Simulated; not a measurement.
# CHAl (singlet): wB97M-V, B2PLYP, RKS PBE0 over a scan of the angle Al1–C2–H3, cc-pVTZ

Aim: run CHAl (singlet) with these functionals over a scan of the angle Al1–C2–H3, and hold them against the top wave-function level at the same points.

Computed with an electronic-structure code, Gaussian basis. Level: cc-pVTZ, all electrons in the functionals, frozen cores in the correlation of double hybrids and RPA.

To be run: wB97M-V, B2PLYP, RKS PBE0, at 70.6°; 88.8°; 102.8°; 119.4°; 134.6°; 142.4°; 160.6°; 180.0°.

14 further runs of the same task are left out: 2 for a mislabelled method, 8 that didn't finish, 4 set aside as unsound or not needed.

**1. What is computed**

The geometry derives from a PBE0/def2-TZVP stationary point (not a proven minimum). One angle is set to the value named; bond lengths are kept.

3 atoms, charge 0, spin multiplicity 1.

Atoms are counted from 1 here; the program's logs count them from 0.

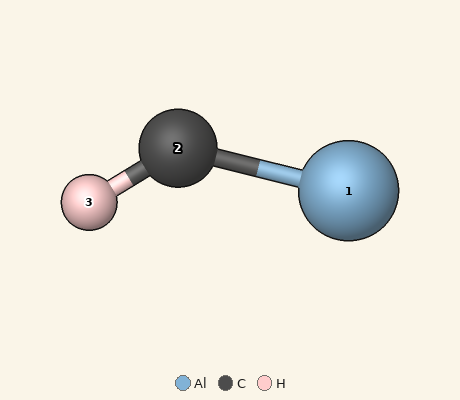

The structure; aluminium light blue, carbon dark grey, hydrogen pink; atoms are numbered from 1 in the order of the file.

No dispersion term is added; wB97M-V holds VV10 nonlocal correlation.

The geometry shown and the zero of energy belong to the point 134.6°. The yardstick, UCCSD(T), and other wave-function levels (R restricted, U unrestricted, valence and pair active spaces) come from earlier runs.

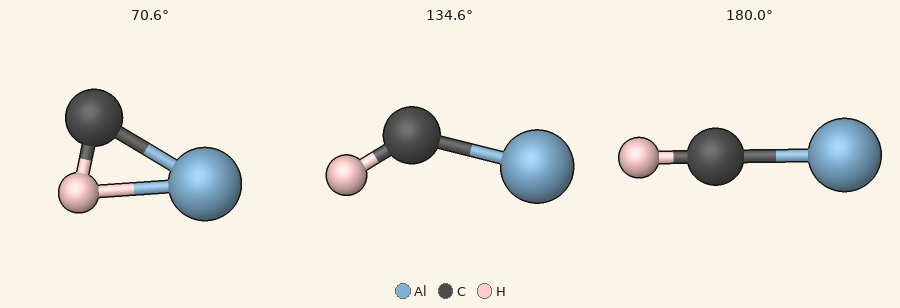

Three points of the scan; sticks are drawn by distance.

**2. wB97M-V, 70.6°**

The input, in.yaml:

```yaml
crystal:
  periodic: [false, false, false]
  atoms:
    - {symbol: Al, position_ang: [0.000000, 0.335343, 0.489883]}
    - {symbol: C, position_ang: [0.000000, -0.775921, -0.989775]}
    - {symbol: H, position_ang: [0.000000, 0.269137, -1.319432]}
basis:
  gaussian: {orbitals: cc-pVTZ}
magnetization: {spin_polarized: true, initial_magnetization: 0}
hamiltonian: {xc: {name: wB97M-V}}
output: {forces: true, orbitals: {seedname: orbitals}}
```

Launch:

```sh
dft run in.yaml --threads 1 --pin off --events-out ev --progress --plain --max-ram 2393MiB
```

Output, shortened:

```text
Functional definition: wB97M-V
  name "wB97M-V"
  cite "Mardirossian & Head-Gordon, J. Chem. Phys. 144, 214110 (2016) doi:10.1063/1.4952647"
  cite "Becke, J. Chem. Phys. 107, 8554 (1997) doi:10.1063/1.475007"
  cite "Vydrov & Van Voorhis, J. Chem. Phys. 133, 244103 (2010) doi:10.1063/1.3521275"
  # Of w^i u^j: cxij and so on, Table III.
[...]
  gx(w, u) = 1 - cx + cx01*u + cx10*w
  gss(w, u) = css00 + css04*u^4 + css10*w + css20*w^2 + css43*w^4*u^3
  gos(w, u) = cos00 + cos10*w + (cos20 + cos21*u)*w^2 + (cos60 + cos61*u)*w^6
[...]
      + integral(e_c_pw_mod_opposite_spin*gos(b97_w_opposite, b97_u_opposite)) + vv10(b, c)
497 factors; their error is unknown
123 factors; integrals over basis functions are off by at most 7.6e-5 eV
[...]
mean field -7644.36983390 eV, -280.9254098558 hartree, gradient 3.1e-9 eV, S^2 1.008666; 7 other end points of the search recorded, 0 dependent functions left out
[...]
reference -7644.36986797 eV, -280.9254111080 hartree; 10, 10 occupied and 68, 68 virtual orbitals, 497 factors
Total energy: -7644.36986797 eV, -280.9254111080 hartree
Atom 0 at     0.000000     0.335343     0.489883 Å, force     0.000000     0.511109     2.105210 eV/Å
Atom 1 at     0.000000    -0.775921    -0.989775 Å, force     0.000000    -1.706574    -0.213190 eV/Å
Atom 2 at     0.000000     0.269137    -1.319432 Å, force    -0.000000     1.195465    -1.892021 eV/Å
Dipole moment:     0.000000     0.388861     0.296457 e Å
```

Run time: 60 s. Hardware: 1 thread of Arm Neoverse V1, shared host.

From the report: ⟨S²⟩ of the determinant 1.009 (pure singlet: 0.00). The determinant is far from a pure spin state, so its energy mixes those of several spin states (harmless only where they are near-degenerate, as at dissociation).

**3. wB97M-V, 88.8°**

The input, in.yaml:

```yaml
crystal:
  periodic: [false, false, false]
  atoms:
    - {symbol: Al, position_ang: [0.000000, 0.256271, 0.545084]}
    - {symbol: C, position_ang: [0.000000, -0.606986, -1.091706]}
    - {symbol: H, position_ang: [0.000000, 0.372780, -1.582498]}
basis:
  gaussian: {orbitals: cc-pVTZ}
magnetization: {spin_polarized: true, initial_magnetization: 0}
hamiltonian: {xc: {name: wB97M-V}}
output: {orbitals: {seedname: orbitals}}
```

The command is unchanged.

Output, shortened:

```text
Functional definition: wB97M-V
  name "wB97M-V"
  cite "Mardirossian & Head-Gordon, J. Chem. Phys. 144, 214110 (2016) doi:10.1063/1.4952647"
  cite "Becke, J. Chem. Phys. 107, 8554 (1997) doi:10.1063/1.475007"
  cite "Vydrov & Van Voorhis, J. Chem. Phys. 133, 244103 (2010) doi:10.1063/1.3521275"
  # Of w^i u^j: cxij and so on, Table III.
[...]
  gx(w, u) = 1 - cx + cx01*u + cx10*w
[...]
      + integral(e_c_pw_mod_opposite_spin*gos(b97_w_opposite, b97_u_opposite)) + vv10(b, c)
497 factors; their error is unknown
123 factors; integrals over basis functions are off by at most 8.1e-5 eV
[...]
mean field -7644.69782152 eV, -280.9374631785 hartree, gradient 5.2e-6 eV, S^2 1.010860; 6 other end points of the search recorded, 0 dependent functions left out
reference -7644.69785560 eV, -280.9374644311 hartree; 10, 10 occupied and 68, 68 virtual orbitals, 497 factors
Total energy: -7644.69785560 eV, -280.9374644311 hartree
```

Run time: 39 s. Hardware: 1 thread of Arm Neoverse V1, shared host.

From the report: ⟨S²⟩ of the determinant 1.011 (pure singlet: 0.00). The determinant is far from a pure spin state, so its energy mixes those of several spin states (harmless only where they are near-degenerate, as at dissociation).

**4. wB97M-V, 102.8°**

The input, in.yaml:

```yaml
crystal:
  periodic: [false, false, false]
  atoms:
    - {symbol: Al, position_ang: [0.000000, 0.190946, 0.578271]}
    - {symbol: C, position_ang: [0.000000, -0.466402, -1.151524]}
    - {symbol: H, position_ang: [0.000000, 0.446249, -1.758061]}
basis:
  gaussian: {orbitals: cc-pVTZ}
magnetization: {spin_polarized: true, initial_magnetization: 0}
hamiltonian: {xc: {name: wB97M-V}}
output: {orbitals: {seedname: orbitals}}
```

The command is unchanged.

Output, shortened:

```text
Functional definition: wB97M-V
  name "wB97M-V"
  cite "Mardirossian & Head-Gordon, J. Chem. Phys. 144, 214110 (2016) doi:10.1063/1.4952647"
  cite "Becke, J. Chem. Phys. 107, 8554 (1997) doi:10.1063/1.475007"
  cite "Vydrov & Van Voorhis, J. Chem. Phys. 133, 244103 (2010) doi:10.1063/1.3521275"
  # Of w^i u^j: cxij and so on, Table III.
[...]
  gx(w, u) = 1 - cx + cx01*u + cx10*w
[...]
      + integral(e_c_pw_mod_opposite_spin*gos(b97_w_opposite, b97_u_opposite)) + vv10(b, c)
497 factors; their error is unknown
123 factors; integrals over basis functions are off by at most 8.0e-5 eV
[...]
mean field -7644.83890169 eV, -280.9426477791 hartree, gradient 4.0e-6 eV, S^2 1.013506; 8 other end points of the search recorded, 0 dependent functions left out
reference -7644.83893566 eV, -280.9426490277 hartree; 10, 10 occupied and 68, 68 virtual orbitals, 497 factors
Total energy: -7644.83893566 eV, -280.9426490277 hartree
```

It took 65 s on 1 thread of Arm Neoverse V1, shared host.

From the report: ⟨S²⟩ of the determinant 1.014 (pure singlet: 0.00). The determinant is far from a pure spin state, so its energy mixes those of several spin states (harmless only where they are near-degenerate, as at dissociation).

**5. wB97M-V, 119.4°**

The input, in.yaml:

```yaml
crystal:
  periodic: [false, false, false]
  atoms:
    - {symbol: Al, position_ang: [0.000000, 0.109882, 0.606418]}
    - {symbol: C, position_ang: [0.000000, -0.290874, -1.200151]}
    - {symbol: H, position_ang: [0.000000, 0.524660, -1.932082]}
basis:
  gaussian: {orbitals: cc-pVTZ}
magnetization: {spin_polarized: true, initial_magnetization: 0}
hamiltonian: {xc: {name: wB97M-V}}
output: {forces: true, orbitals: {seedname: orbitals}}
```

Same command.

Output:

```text
Functional definition: wB97M-V
  name "wB97M-V"
  cite "Mardirossian & Head-Gordon, J. Chem. Phys. 144, 214110 (2016) doi:10.1063/1.4952647"
  cite "Becke, J. Chem. Phys. 107, 8554 (1997) doi:10.1063/1.475007"
  cite "Vydrov & Van Voorhis, J. Chem. Phys. 133, 244103 (2010) doi:10.1063/1.3521275"
  # Of w^i u^j: cxij and so on, Table III.
  parameter omega = 0.3/bohr
  parameter cx = 0.15
  parameter cx01 = 1.007
  parameter cx10 = 0.259
  parameter css00 = 0.443
  parameter css04 = -1.437
  parameter css10 = -4.535
  parameter css20 = -3.390
  parameter css43 = 4.278
  parameter cos00 = 1.000
  parameter cos10 = 1.358
  parameter cos20 = 2.924
  parameter cos21 = -8.812
  parameter cos60 = -1.390
  parameter cos61 = 9.142
  parameter b = 6.0
  parameter c = 0.01
  gx(w, u) = 1 - cx + cx01*u + cx10*w
  gss(w, u) = css00 + css04*u^4 + css10*w + css20*w^2 + css43*w^4*u^3
  gos(w, u) = cos00 + cos10*w + (cos20 + cos21*u)*w^2 + (cos60 + cos61*u)*w^6
  exchange = spin_sum(e_x_unif_sr(omega)*gx(b97_w, b97_u_x)) + cx*exact_x_sr(omega) + exact_x_lr(omega)
  correlation = spin_sum(e_c_pw_mod_same_spin*gss(b97_w, b97_u_same))
      + integral(e_c_pw_mod_opposite_spin*gos(b97_w_opposite, b97_u_opposite)) + vv10(b, c)
497 factors; their error is unknown
123 factors; integrals over basis functions are off by at most 7.2e-5 eV
mean field evaluation 1: about -7635.0262 eV, gradient 3.7e1 eV
mean field evaluation 2: about -7613.1480 eV, gradient 6.1e1 eV
mean field evaluation 4: about -7644.2361 eV, gradient 2.4e0 eV
mean field evaluation 8: about -7644.3781 eV, gradient 1.8e-1 eV
mean field evaluation 16: about -7644.3847 eV, gradient 4.7e-4 eV
mean field evaluation 32: about -7644.9386 eV, gradient 9.6e-4 eV
mean field evaluation 64: about -7644.9385 eV, gradient 7.5e-2 eV
mean field evaluation 96: about -7644.4020 eV, gradient 2.6e-4 eV
mean field evaluation 128: about -7644.3781 eV, gradient 2.5e0 eV
mean field -7644.95747458 eV, -280.9470052526 hartree, gradient 2.9e-8 eV, S^2 1.015664; 10 other end points of the search recorded, 0 dependent functions left out
the calculation of the forces begins
reference -7644.95750846 eV, -280.9470064977 hartree; 10, 10 occupied and 68, 68 virtual orbitals, 497 factors
Total energy: -7644.95750846 eV, -280.9470064977 hartree
Atom 0 at     0.000000     0.109882     0.606418 Å, force     0.000000     0.141450     1.467898 eV/Å
Atom 1 at     0.000000    -0.290874    -1.200151 Å, force    -0.000000    -0.018415    -1.170331 eV/Å
Atom 2 at     0.000000     0.524660    -1.932082 Å, force     0.000000    -0.123035    -0.297567 eV/Å
Dipole moment:    -0.000000     0.138041     0.150370 e Å
```

Wall time 80 s (1 thread of Arm Neoverse V1, shared host).

From the report: ⟨S²⟩ of the determinant 1.016 (pure singlet: 0.00). The determinant is far from a pure spin state, so its energy mixes those of several spin states (harmless only where they are near-degenerate, as at dissociation).

**6. wB97M-V, 134.6°**

The input, in.yaml:

```yaml
crystal:
  periodic: [false, false, false]
  atoms:
    - {symbol: Al, position_ang: [0.000000, 0.033682, 0.621048]}
    - {symbol: C, position_ang: [0.000000, -0.124908, -1.222629]}
    - {symbol: H, position_ang: [0.000000, 0.586788, -2.055880]}
basis:
  gaussian: {orbitals: cc-pVTZ}
magnetization: {spin_polarized: true, initial_magnetization: 0}
hamiltonian: {xc: {name: wB97M-V}}
output: {forces: true, orbitals: {seedname: orbitals}}
```

The command is unchanged.

Output:

```text
Functional definition: wB97M-V
  name "wB97M-V"
  cite "Mardirossian & Head-Gordon, J. Chem. Phys. 144, 214110 (2016) doi:10.1063/1.4952647"
  cite "Becke, J. Chem. Phys. 107, 8554 (1997) doi:10.1063/1.475007"
  cite "Vydrov & Van Voorhis, J. Chem. Phys. 133, 244103 (2010) doi:10.1063/1.3521275"
  # Of w^i u^j: cxij and so on, Table III.
  parameter omega = 0.3/bohr
  parameter cx = 0.15
  parameter cx01 = 1.007
  parameter cx10 = 0.259
  parameter css00 = 0.443
  parameter css04 = -1.437
  parameter css10 = -4.535
  parameter css20 = -3.390
  parameter css43 = 4.278
  parameter cos00 = 1.000
  parameter cos10 = 1.358
  parameter cos20 = 2.924
  parameter cos21 = -8.812
  parameter cos60 = -1.390
  parameter cos61 = 9.142
  parameter b = 6.0
  parameter c = 0.01
  gx(w, u) = 1 - cx + cx01*u + cx10*w
  gss(w, u) = css00 + css04*u^4 + css10*w + css20*w^2 + css43*w^4*u^3
  gos(w, u) = cos00 + cos10*w + (cos20 + cos21*u)*w^2 + (cos60 + cos61*u)*w^6
  exchange = spin_sum(e_x_unif_sr(omega)*gx(b97_w, b97_u_x)) + cx*exact_x_sr(omega) + exact_x_lr(omega)
  correlation = spin_sum(e_c_pw_mod_same_spin*gss(b97_w, b97_u_same))
      + integral(e_c_pw_mod_opposite_spin*gos(b97_w_opposite, b97_u_opposite)) + vv10(b, c)
497 factors; their error is unknown
123 factors; integrals over basis functions are off by at most 6.3e-5 eV
mean field evaluation 1: about -7634.5934 eV, gradient 3.8e1 eV
mean field evaluation 2: about -7613.4051 eV, gradient 6.0e1 eV
mean field evaluation 4: about -7644.2192 eV, gradient 2.7e0 eV
mean field evaluation 8: about -7644.4356 eV, gradient 1.1e-1 eV
mean field evaluation 16: about -7644.4431 eV, gradient 1.7e-4 eV
mean field evaluation 32: about -7645.0179 eV, gradient 3.9e-5 eV
mean field evaluation 64: about -7645.0187 eV, gradient 6.9e-2 eV
mean field evaluation 96: about -7644.4630 eV, gradient 1.1e-3 eV
mean field evaluation 128: about -7643.9542 eV, gradient 5.6e0 eV
mean field -7645.02752438 eV, -280.9495795352 hartree, gradient 5.7e-9 eV, S^2 1.015170; 10 other end points of the search recorded, 0 dependent functions left out
the calculation of the forces begins
reference -7645.02755800 eV, -280.9495807706 hartree; 10, 10 occupied and 68, 68 virtual orbitals, 497 factors
Total energy: -7645.02755800 eV, -280.9495807706 hartree
Atom 0 at     0.000000     0.033682     0.621048 Å, force     0.000000     0.022900     1.513157 eV/Å
Atom 1 at     0.000000    -0.124908    -1.222629 Å, force     0.000000     0.197095    -1.492867 eV/Å
Atom 2 at     0.000000     0.586788    -2.055880 Å, force    -0.000000    -0.219995    -0.020290 eV/Å
Dipole moment:    -0.000000     0.079150     0.023973 e Å
```

It took 72 s on 1 thread of Arm Neoverse V1, shared host.

From the report: ⟨S²⟩ of the determinant 1.015 (pure singlet: 0.00). The determinant is far from a pure spin state, so its energy mixes those of several spin states (harmless only where they are near-degenerate, as at dissociation).

**7. wB97M-V, 142.4°**

The input, in.yaml:

```yaml
crystal:
  periodic: [false, false, false]
  atoms:
    - {symbol: Al, position_ang: [0.000000, -0.005870, 0.624344]}
    - {symbol: C, position_ang: [0.000000, -0.038409, -1.225855]}
    - {symbol: H, position_ang: [0.000000, 0.614829, -2.105683]}
basis:
  gaussian: {orbitals: cc-pVTZ}
magnetization: {spin_polarized: true, initial_magnetization: 0}
hamiltonian: {xc: {name: wB97M-V}}
output: {orbitals: {seedname: orbitals}}
```

Same command.

Output, shortened:

```text
Functional definition: wB97M-V
  name "wB97M-V"
  cite "Mardirossian & Head-Gordon, J. Chem. Phys. 144, 214110 (2016) doi:10.1063/1.4952647"
  cite "Becke, J. Chem. Phys. 107, 8554 (1997) doi:10.1063/1.475007"
  cite "Vydrov & Van Voorhis, J. Chem. Phys. 133, 244103 (2010) doi:10.1063/1.3521275"
  # Of w^i u^j: cxij and so on, Table III.
[...]
  gx(w, u) = 1 - cx + cx01*u + cx10*w
[...]
      + integral(e_c_pw_mod_opposite_spin*gos(b97_w_opposite, b97_u_opposite)) + vv10(b, c)
497 factors; their error is unknown
123 factors; integrals over basis functions are off by at most 6.4e-5 eV
[...]
mean field -7645.05015938 eV, -280.9504113560 hartree, gradient 7.5e-6 eV, S^2 1.013669; 12 other end points of the search recorded, 0 dependent functions left out
reference -7645.05019279 eV, -280.9504125838 hartree; 10, 10 occupied and 68, 68 virtual orbitals, 497 factors
Total energy: -7645.05019279 eV, -280.9504125838 hartree
```

Run time: 98 s. Hardware: 1 thread of Arm Neoverse V1, shared host.

From the report: ⟨S²⟩ of the determinant 1.014 (pure singlet: 0.00). The determinant is far from a pure spin state, so its energy mixes those of several spin states (harmless only where they are near-degenerate, as at dissociation).

From 134.6°: -2.2 kJ/mol.

[end of part 1 of 3]
